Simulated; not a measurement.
# NaErSe2: spectral function in the small cell's zone, part 2 of 2

Aim: the bands of NaErSe2 unfolded onto the small cell's zone, to see what the superstructure does to them. Spin–orbit coupling is left out of the bands unless a step names it.

DFT, LDA+U, plane-wave PAW, default files, scalar-relativistic.

So far: Set-up; Unfolding onto the small cell.

In doubt: a part-filled 4f shell, where there is one, can sit in one of many states, so energies may not be the lowest and differences between runs may mislead.

## Step 2: Unfolding onto the small cell (continued)

The DOS has structure finer than the step of the table below, so its rows give means over 2.5 eV, whole bins alone (the curve runs from -26.2 to 6.72 eV). Peaks (eV: height): total -23.77: 20.4, -23.27: 60, -7.67: 30, -5.88: 27.7; Er 4f -8.38: 19.8, -7.67: 29.9, -5.88: 27.6, 0.53: 14.5; Se 4p -3.48: 2.62, -2.98: 4.24, -1.98: 6.48; Se 4s -11.78: 12.7; Er 5d -11.88: 1.77, -1.98: 2.14, 3.02: 1.81, 4.22: 2.92.

* holds the states left over by the projection beside any projected weight of its own, shared among the starred shells. Table of DOS by E, zero at the Fermi level; means over each step; 7 of 11 lines; values in states/eV/cell:

| E (eV) | total | Er 4f | Se 4p | Se 4s | Er 5d | Er 6s | Na 3s |
| --- | --- | --- | --- | --- | --- | --- | --- |
| -22.5 | 3.03 | 0 | 0.00832 | 0.00164 | 0.00294 | 6.9e-4 | 5.7e-4 |
| -20.0 | 0 | 0 | 0 | 0 | 0 | 0 | 0 |
| -17.5 | 0 | 0 | 0 | 0 | 0 | 0 | 0 |
| -15.0 | 0 | 0 | 0 | 0 | 0 | 0 | 0 |
| -12.5 | 1.60 | 0.0101 | 0.00340 | 1.28 | 0.180 | 0.0719 | 0.0373 |
| -10.0 | 0 | 0 | 0 | 0 | 0 | 0 | 0 |
| -7.5 | 2.80 | 2.78 | 7.5e-4 | 0.00594 | 8.9e-4 | 3.8e-4 | 3.2e-4 |
| -5.0 | 1.78 | 1.59 | 0.114 | 0.00332 | 0.0441 | 0.0188 | 0.00547 |
| -2.5 | 3.91 | 0.0163 | 3.00 | 0.0445 | 0.623 | 0.0932 | 0.0760 |
| 0.0 | 1.91 | 1.18 | 0.662 | 0.00399 | 0.0403 | 0.00243 | 0.00432 |
| 2.5 | 1.65 | 0.00110 | 0.187 | 0.0419 | 1.16 | 0.0661 | 0.127 |
| 5.0 | 3.44 | 5.4e-4 | 0.422 | 0.148 | 1.50 | 0.271 | 0.267 |

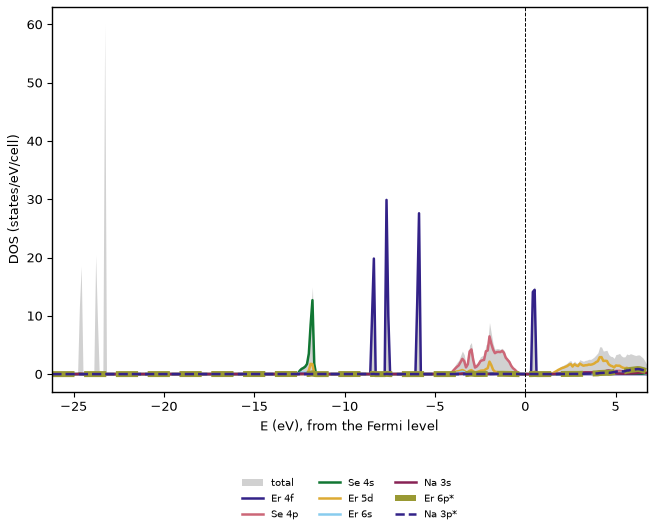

DOS against E.

Simulated valence spectra by photon energy, shown to 13 eV, since a deeper line would dwarf them at some energies; the 100 % can be that line's tail at the edge; this run's widths, added to any smearing of the DOS itself: Gaussian 0.3 eV, Lorentzian 0.1 eV. Table of intensity by binding energy, zero at the Fermi level; values in % of the maximum within 13 eV:

| binding energy (eV) | 21.2 eV | 40.8 eV | 1486.7 eV | 5950 eV |
| --- | --- | --- | --- | --- |
| 0 | 1.36 | 0.605 | 0.216 | 0.323 |
| 2 | 96.9 | 47.0 | 11.4 | 21.2 |
| 4 | 14.1 | 7.83 | 1.97 | 3.57 |
| 6 | 8.52 | 81.8 | 81.7 | 28.6 |
| 8 | 1.96 | 18.9 | 18.9 | 6.71 |
| 10 | 0.0896 | 0.534 | 0.446 | 0.423 |
| 12 | - | 25.8 | 15.8 | 70.2 |

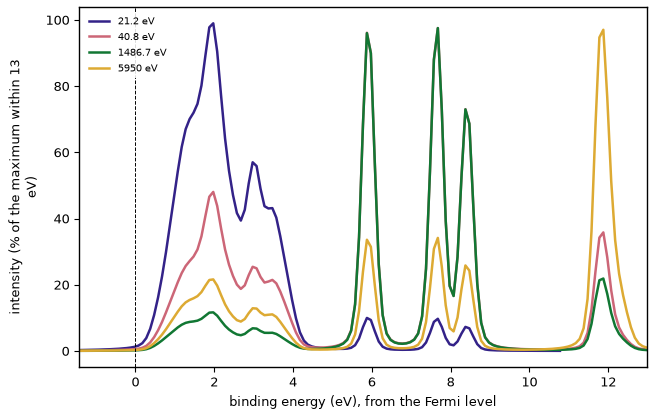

Intensity against binding energy.

Maxima picked by a test of local sharpness, so broad peaks and shoulders can be missing; peaks within 0.45 eV of a curve's cut are left out. Valence peaks, by row:

| photon energy (eV) | binding energy (eV) | height (% of the maximum within 13 eV) | main shell | its share (%) |
| --- | --- | --- | --- | --- |
| 21.2 | 8.4 | 7.553 | Er 4f | 97.81 |
| 21.2 | 7.65 | 9.986 | Er 4f | 97.92 |
| 21.2 | 5.9 | 10.35 | Er 4f | 93.96 |
| 21.2 | 3.45 | 43.43 | Se 4p | 84.44 |
| 21.2 | 3 | 57.82 | Se 4p | 88.69 |
| 21.2 | 1.95 | 100 | Se 4p | 84.46 |
| 40.8 | 24.6 | 482.8 | Er 5p | 99.69 |
| 40.8 | 23.75 | 490.8 | Er 5p | 98.3 |
| 40.8 | 23.3 | 214.2 | Na 2p | 86.69 |
| 40.8 | 11.85 | 36.8 | Se 4s | 55.52 |
| 40.8 | 8.4 | 75.66 | Er 4f | 99.64 |
| 40.8 | 7.65 | 100 | Er 4f | 99.79 |
| 40.8 | 5.9 | 99.59 | Er 4f | 99.65 |
| 40.8 | 3.45 | 21.52 | Se 4p | 54.66 |
| 40.8 | 3 | 25.77 | Se 4p | 63.83 |
| 40.8 | 1.95 | 48.47 | Se 4p | 55.88 |
| 1487 | 24.6 | 40.33 | Er 5p | 99.32 |
| 1487 | 23.75 | 40.95 | Er 5p | 98.05 |
| 1487 | 23.3 | 15.77 | Na 2p | 84.64 |
| 1487 | 11.85 | 22.57 | Se 4s | 91.16 |
| 1487 | 8.4 | 75.62 | Er 4f | 99.83 |
| 1487 | 7.65 | 100 | Er 4f | 99.92 |
| 1487 | 5.9 | 99.48 | Er 4f | 99.89 |
| 1487 | 3 | 6.979 | Se 4p | 83.87 |
| 1487 | 1.95 | 11.81 | Se 4p | 81.61 |
| 5950 | 24.6 | 215.6 | Er 5p | 99.73 |
| 5950 | 23.75 | 216.4 | Er 5p | 99.58 |
| 5950 | 11.85 | 100 | Se 4s | 96.73 |
| 5950 | 8.4 | 26.77 | Er 4f | 97.99 |
| 5950 | 7.65 | 35.03 | Er 4f | 99.12 |
| 5950 | 5.9 | 34.83 | Er 4f | 99.15 |
| 5950 | 3 | 13.12 | Se 4p | 80.63 |
| 5950 | 1.95 | 21.87 | Se 4p | 79.69 |

The intensity has structure finer than the step of the table below, so its rows give means over 2.5 eV, whole bins alone (the curve runs from -26.2 to 1.43 eV). Peaks (eV: height): Se K-beta valence -1.98: 99.9; Se K-beta valence, E along x -1.98: 99.6; Se K-beta valence, E along y -1.98: 99.6; Se K-beta valence, E along z -1.88: 101; Se L3-N1 -11.88: 99.9.

Shapes are the site's partial DOS without matrix elements, which overweights lines from ligand s bands. Table of intensity by emission energy less the core level's binding energy, zero at the Fermi level; means over each step; values in % of the unpolarised maximum:

| emission energy less the core level's binding energy (eV) | Se K-beta valence | Se K-beta valence, E along x | Se K-beta valence, E along y | Se K-beta valence, E along z | Se L3-N1 |
| --- | --- | --- | --- | --- | --- |
| -22.5 | 0.850 | 0.862 | 0.861 | 0.828 | 0.373 |
| -20.0 | 0.669 | 0.670 | 0.669 | 0.667 | 0.459 |
| -17.5 | 0.832 | 0.831 | 0.830 | 0.833 | 0.964 |
| -15.0 | 1.18 | 1.17 | 1.17 | 1.18 | 3.51 |
| -12.5 | 1.87 | 1.87 | 1.87 | 1.88 | 49.8 |
| -10.0 | 3.19 | 3.19 | 3.19 | 3.19 | 12.3 |
| -7.5 | 7.13 | 7.15 | 7.14 | 7.10 | 1.88 |
| -5.0 | 27.8 | 28.0 | 28.0 | 27.5 | 1.09 |
| -2.5 | 86.9 | 86.6 | 86.7 | 87.3 | 2.06 |
| 0.0 | 45.3 | 44.9 | 44.5 | 46.4 | 0.599 |

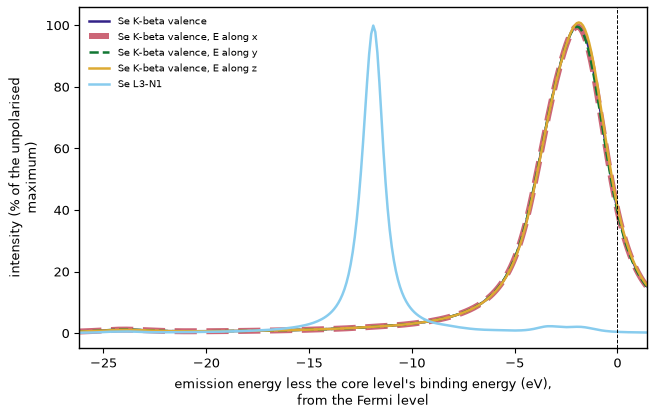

Intensity, plotted against emission energy less the core level's binding energy.

Sums over each group's atoms; left-over states aren't shared out by site. Site centres, by row:

| group | element | shell | occupied states | centre of occupied part (eV) | centre up to the window's top (eV) |
| --- | --- | --- | --- | --- | --- |
| Er1 | Er | 6s | 0.4709 | -6.865 | 0.9795 |
| Er1 | Er | 5p | 5.9 | -24.18 | -24.18 |
| Er1 | Er | 5d | 2.227 | -4.557 | 1.888 |
| Er1 | Er | 4f | 11.06 | -7.183 | -5.589 |
| Se2 | Se | 4s | 3.367 | -11.59 | -9.404 |
| Se2 | Se | 4p | 9.447 | -2.278 | -1.221 |
| Na4 | Na | 3s | 0.3113 | -5.889 | 2.164 |
| Na4 | Na | 2p | 5.988 | -23.26 | -23.26 |

Window up to 6.7 eV. Shell moments, by row:

| element | shell | occupied states an atom | centre of occupied part (eV) | rms width of occupied part (eV) | centre up to the window's top (eV) | rms width up to the window's top (eV) |
| --- | --- | --- | --- | --- | --- | --- |
| Er | 6s | 0.4709 | -6.865 | 4.722 | 0.9795 | 6.234 |
| Er | 5p | 5.9 | -24.18 | 0.4387 | -24.18 | 0.4387 |
| Er | 6p* | 0.1486 | -4.514 | 4.044 | 4.633 | 3.252 |
| Er | 5d | 2.227 | -4.557 | 4.27 | 1.888 | 4.354 |
| Er | 4f | 11.06 | -7.183 | 1.194 | -5.589 | 3.286 |
| Se | 4s | 1.684 | -11.59 | 2.007 | -9.404 | 5.87 |
| Se | 4p | 4.723 | -2.278 | 1.995 | -1.221 | 3.116 |
| Na | 3s | 0.3113 | -5.889 | 4.756 | 2.164 | 4.922 |
| Na | 2p | 5.988 | -23.26 | 0.02296 | -23.26 | 0.02296 |
| Na | 3p* | 0.07187 | -3.495 | 2.981 | 5.125 | 2.206 |

The broadened DOS, unweighted empty DOS has structure finer than the step of the table below, so its rows give means over 0.5 eV, whole bins alone (the curve runs from -0.925 to 6.17 eV). Peaks (eV: height): 0.47: 5.46, 4.28: 4.07.

Table of broadened DOS, unweighted empty DOS by E, zero at the Fermi level; means over each step:

| E (eV) | broadened DOS, unweighted empty DOS (states/eV/cell) |
| --- | --- |
| -0.5 | 0.00411 |
| 0.0 | 0.980 |
| 0.5 | 4.35 |
| 1.0 | 0.677 |
| 1.5 | 0.341 |
| 2.0 | 1.28 |
| 2.5 | 1.97 |
| 3.0 | 2.19 |
| 3.5 | 2.57 |
| 4.0 | 3.59 |
| 4.5 | 3.75 |
| 5.0 | 3.22 |
| 5.5 | 3.24 |

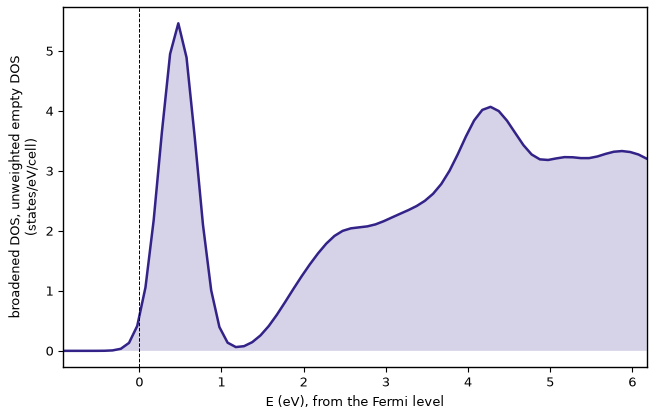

Broadened DOS, unweighted empty DOS, plotted against E.

The spectra weight each projected shell by its atomic cross section (Dirac–Hartree–Slater) and angular factor, for linear light with the analyser at 30° from the polarisation. Broadening, on top of any smearing of the DOS itself: a Gaussian of 0.3 eV and a Lorentzian of 0.1 eV plus 0 times the binding energy (full widths), Fermi edge at 77 K. Curves are cut 10 eV under the photon energy, above any shell that the free atom's threshold puts out of reach, or at the lower edge of the window: 10.8 eV at 21.2 eV, 26.2 eV at 40.8 eV, 26.2 eV at 1486.7 eV and 26.2 eV at 5950 eV. A star in tables and legends marks shells that hold the states left over by the projection (0.3 % of the filled ones), a stand-in for orbitals that the files don't project on. Dipole terms alone, which is rough above 3 keV; no background, satellites or final-state effects.

Share of each shell in the spectrum's area (%), by photon energy:

| shell | 21.2 eV | 40.8 eV | 1486.7 eV | 5950 eV |
| --- | --- | --- | --- | --- |
| Er 5p | 0.0 | 57.7 | 17.8 | 56.4 |
| Er 5d | 10.8 | 5.1 | 1.5 | 1.8 |
| Er 4f | 5.7 | 16.4 | 61.1 | 12.5 |
| Se 4s | 0.0 | 1.7 | 6.3 | 17.4 |
| Se 4p | 83.4 | 7.6 | 10.0 | 10.7 |
| Na 2p | 0.0 | 11.3 | 3.0 | 0.7 |

At this lattice the functional leaves a pressure of -3.1 GPa, which narrows the bands against the functional's own equilibrium.

## Step 3: What came out

| Quantity | Value |
| --- | --- |
| least gap of the main run, on its meshes and path | 0.68 eV |
| weight of the stored levels near the edges (6 eV each way at most) held by levels of under half a state | 22 %, in 9.7 levels a point |
| strongest listed peak within 13 eV of the zero, at 1486.7 eV | 7.7 eV binding, mostly Er 4f |
| strongest listed peak within 13 eV of the zero, at 21.2 eV | 1.9 eV binding, mostly Se 4p |
| Er 4f centre of the filled part | -7.18 eV (11.1 states an atom) |

In NaErSe2, 25 % of the unfolded weight of the stored levels near the edges (6 eV each way at most) lies in levels of weight 0.8 or more, which follow one band of the small cell, and 22 % in levels under 0.5 (counting the strongest levels, 40 or so a point); close or degenerate levels can share a band's weight without a visible splitting, and the cell has a gap of 0.68 eV. At 21.2 eV the valence spectrum has its highest listed peaks within 10.4 eV at 1.9 eV (Se 4p), 3.0 eV (Se 4p) and 3.5 eV (Se 4p). At 1486.7 eV the valence spectrum has its highest listed peaks within 13 eV at 5.9 eV (Er 4f), 7.7 eV (Er 4f) and 8.4 eV (Er 4f). The shell named is the one with most of the intensity, cross sections included, not always the one with most states there. In the main run, from 1486.7 eV towards hard X-rays the Se 4s share grows by 11 points, as its cross section falls more slowly with photon energy than those of the shells it gains on. The state is magnetic, reached from one typed start; no other magnetic start was tried. The structure comes from a computed Materials Project entry, not from a measurement. Where the gap is narrow, the read-outs count from the Fermi level, which lies inside the gap. Band theory can't give the multiplets or the screened and unscreened peaks that open f shells show in photoemission, so the f part is a rough guide. Spin–orbit coupling is left out, which matters for the heavy atoms here. Semilocal Kohn–Sham gaps are too small. The small cell is a construct: the lattice that results if the sites told apart by the superstructure are taken as alike. No such crystal need exist. Point labels of the unfolded spectra are those of the small cell's ideal zone; band tables of other cells use their own zones, and a strained cell shifts the points a little. In an ordered cell, fractional weights come from the new period, which folds the small cell's bands onto each other and mixes them.

The run (SCF, states at listed k-points, bands and DOS, LDA+U, spin-polarised, NaErSe2, 4 atoms, k-mesh 8×8×8, cutoff 420 eV, dense mesh 10×10×10) took 58 s on 4 threads of Intel Xeon Platinum 8488C (Sapphire Rapids), shared host.

[Hosts, paths, dates, database ids (printed as entryN), source tags and the programs' standing remarks are cut or masked in the printed files.]

[Maps of the electrostatic potential energy from the program leave out the sawtooth potential of an applied field or a dipole correction, so their vacuum need not be flat; work functions include it.]
